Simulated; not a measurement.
# WSe2 (layers cut from the bulk crystal): the gap up the ladder of methods, part 2 of 2

What gap does each level of theory give for WSe2 (layers cut from the bulk crystal), and in what time?

Density functionals, hybrids and G0W0, plane waves, PAW. Known limits of the many-body steps: finite bands, screening cutoff and k mesh; no spin-orbit coupling in G0W0; screening cutoff under 40 eV in some runs.

So far. Step 3 (PBEsol+SOC on the 6×6×1 mesh): Over mesh and listed points the gap is 1.060 eV, from k = Γ to k = (0.167, 0.167, 0.000). The least direct gap found is 1.522 eV, at k = (0.333, 0.333, 0.000). PBEsol+SOC against PBEsol: 1.060 − 1.125 = −0.065 eV, with the same mesh, set of files (read in its fully relativistic form for the spin-orbit run) and cutoff, and both edges at the same k points.

**5. G0W0@PBEsol, 6×6×1 mesh, 510 empty bands, screening to 70 eV, PAW set soft_1 files**

G0W0 replaces the xc potential by a self-energy built once from the orbitals of the start. Levels are corrected in the window of bands that the input names, at points of the mesh.

This step: G0W0 on PBEsol, plane waves, PAW; PAW set soft_1.

input.yaml

```yaml
crystal:
  lattice:
    - [3.2356349144, 0.0, 0.0]
    - [-1.6178174572, 2.8021420333, 0.0]
    - [0.0, 0.0, 42.3]
  atoms:
    - { symbol: Se, position: [0.3333333333, 0.6666666667, 0.3868597119] }
    - { symbol: W, position: [0.6666666667, 0.3333333333, 0.4265890927] }
    - { symbol: Se, position: [0.3333333333, 0.6666666667, 0.4663329842] }
    - { symbol: Se, position: [0.6666666667, 0.3333333333, 0.5336670158] }
    - { symbol: W, position: [0.3333333333, 0.6666666667, 0.5734109073] }
    - { symbol: Se, position: [0.6666666667, 0.3333333333, 0.6131402881] }
  periodic: [true, true, false]
kpoints:
  mp_grid: { grid: [6, 6, 1] }
hamiltonian:
  xc: pbesol
  pseudopotentials: { kind: paw, paw: { folder: soft_1 }, xc_functional: pbe }
scf:
  occupations: { method: fixed }
  convergence: { dr2_threshold: 1.0e-10 }
gw:
  n_empty_bands: 510
  ecut_chi: 70.0
  qp_bands: [v2, c2]
  qp_kpoints: band_edges
  screening: { model: contour_deformation }
```

Run with:

```
> dft run input.yaml --threads 2 --pin off --max-ram 92160MiB --backend cuda --events-out ev --progress --plain --runs-dir out --devices 1 --max-vram 13GiB
```

Numbers of over 12 decimals in the logs are rounded to 6 here.

The log of the run:

```text
GPUs: using 1 of 1 available (devices: 1).
[...]
GPU FFT provider: cuFFT
GPU libraries: cuBLAS 13.8.2, cuFFT 12.4.0, cuSOLVER 12.3.4
Crystal: 6 atoms, lattice volume = 383.522 Å³
Basis set: ecut = 420 eV, 7641 PW (Γ)
Bands: 56, of which v1, the nominal top of the filled ones, is band 46 counted from 1 (45 counted from 0)
Symmetry: 12 space group operations
[...]
k-points: 7 of 36
[...]
1    48     -2.7226   -13.2747    -3.6771   -17.5025  0.7482    -2.1638    -2.1720  root
[...]
6    45     -5.2427   -18.1768     0.6243   -17.5505  0.7454    -5.2447    -5.2447  root
     6    46     -5.0278   -18.5888     0.5215   -18.1153  0.7459    -4.9798    -4.9797  root
     6    47     -3.2756   -15.6061    -3.7307   -19.9791  0.7413    -2.6239    -2.6334  root
     6    48     -3.2756   -15.6061    -3.7307   -19.9791  0.7413    -2.6239    -2.6334  root
[key lines of the parts left out:]
SCF converged after 14 iterations
Free energy (F): -42215.496775 eV
Fermi energy:    -4.856275 eV
```

Wall time 32 s (1 × NVIDIA H100 80GB HBM3 (shared by 6 runs) with 2 threads of AMD EPYC 7R13 (Zen 3), shared host); peak memory 2 GiB.

This step gave:

| Property | Result |
| --- | --- |
| bands summed | 556 |
| plane waves in the screening matrix | 501 |
| G0W0 gap over the corrected points | 1.566 eV |
| k of the valence top | 0, 0, 0 |
| k of the conduction bottom | 0.1667, 0.1667, 0 |
| starting gap on the mesh | 1.125 eV |
| Z at the valence top | 0.7522 |
| Z at the conduction bottom | 0.7564 |
| least direct G0W0 gap over the corrected points | 2.346 eV |

Over 5 of 7 irreducible mesh points the G0W0 gap is 1.566 eV, from k = Γ to k = (0.167, 0.167, 0.000). The PBEsol gap of this run on the mesh is 1.125 eV. The two states that bound the G0W0 gap lie that far apart at the start, so the correction of the gap is 1.566 − 1.125 = +0.441 eV.

**6. Gap and time by level**

Each gap is the least one over the points named; times are wall times on shared hosts, not benchmarks. A G0W0 time includes the run's own self-consistent start. Runs with listed points see these and the mesh alone, so an edge that moves elsewhere is missed. Rows marked * are further runs, not shown as steps, whose inputs differ from the G0W0 step on the same start in the columns given; solver thresholds can differ too.

```
       level   mesh       files, cutoff  bands summed, screening                          points  gap (eV)  valence top      conduction bottom  least direct gap (eV)   time
      PBEsol  6×6×1  soft_1 PAW, 420 eV                        -                   mesh and path     1.125            Γ  (0.167, 0.167, 0.000)                  1.752  6.6 s
  PBEsol+SOC  6×6×1  soft_1 PAW, 420 eV                        -          mesh and listed points     1.060            Γ  (0.167, 0.167, 0.000)                  1.522   13 s
       HSE06  6×6×1  soft_1 PAW, 420 eV                        -          mesh and listed points     1.648            Γ  (0.167, 0.167, 0.000)                  2.253   35 s
G0W0@PBEsol*  6×6×1  soft_1 PAW, 420 eV               250, 38 eV  5 of 7 irreducible mesh points     1.501            Γ  (0.167, 0.167, 0.000)                  2.371   14 s
 G0W0@PBEsol  6×6×1  soft_1 PAW, 420 eV               556, 70 eV  5 of 7 irreducible mesh points     1.566            Γ  (0.167, 0.167, 0.000)                  2.346   32 s
```

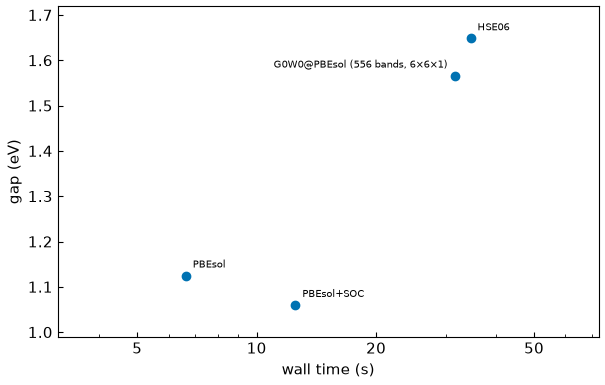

Gap against wall time for the runs shown as steps.

**7. Summary of results**

| Quantity | Value |
| --- | --- |
| PBEsol, over mesh and path | 1.125 eV |
| PBEsol+SOC, over mesh and listed points | 1.060 eV |
| HSE06, over mesh and listed points | 1.648 eV |
| G0W0@PBEsol (556 bands, 6×6×1), over 5 of 7 irreducible mesh points | 1.566 eV |
| known limits | finite bands, screening cutoff and k mesh; no spin-orbit coupling in G0W0; screening cutoff under 40 eV in some runs |

The rows run from 1.060 eV (PBEsol+SOC) to 1.648 eV (HSE06). They differ in bands and screening cutoff of G0W0 and the points over which the gap was sought as well as in level, so only pairs that share these are like for like. PBEsol+SOC against PBEsol: 1.060 − 1.125 = −0.065 eV, with the same mesh, set of files (read in its fully relativistic form for the spin-orbit run) and cutoff, and both edges at the same k points. The spin-orbit run sees mesh and listed points alone, so its gap is an upper bound: the coupling can move an edge off these points, and the change over the zone, its sign included where it is small, is not known. HSE06 against PBEsol: 1.648 − 1.125 = +0.523 eV, with the same mesh, files and cutoff, and both edges at the same k points. G0W0@PBEsol (556 bands, 6×6×1) moves the gap of its own start on the mesh by 1.566 − 1.125 = +0.441 eV, between the same two levels. Both edges that PBEsol shows over mesh and path lie at k points where levels were corrected. Levels at other points were not corrected, so a lower G0W0 gap elsewhere in the zone is not ruled out. What spin-orbit coupling does to the G0W0 levels was not computed, so no sum with the G0W0 gap is formed. For G0W0@PBEsol: from 250 bands and 38 eV to 556 bands and 70 eV the gap moves by 1.566 − 1.501 = +0.065 eV; bands and screening cutoff rise together, so their parts are not told apart. Two runs can't test a law of convergence, so the limit is not known. The G0W0 runs are scalar-relativistic. No pair of G0W0 runs that differ in the mesh alone is shown (6×6×1 is a supercell whose nearest images lie 19 Å apart), so the error from the mesh is not known here. G0W0 is shown with one set of atomic data (soft_1 PAW), so the error from the files is not known here. A screening cutoff under 40 eV is crude: G0W0@PBEsol with 250 bands at 38 eV.

[Paths, hosts, dates, memory and timing lines, banners, echoed tables and standing remarks are left out of the program output.]

[Logs are printed without paths, hosts, clocks, repeated set-up lines and the standing remarks that a program may print on its own settings, such as how far it seeks lower states.]

[Runs of the session that timed out or met a known fault of the program may be left out.]

[Cells called generated may have been cut or substituted from an entry of the Crystallography Open Database or the Materials Project.]

[Hosts, paths, dates, database ids (printed as entryN), source tags and the programs' standing remarks are cut or masked in the printed files.]
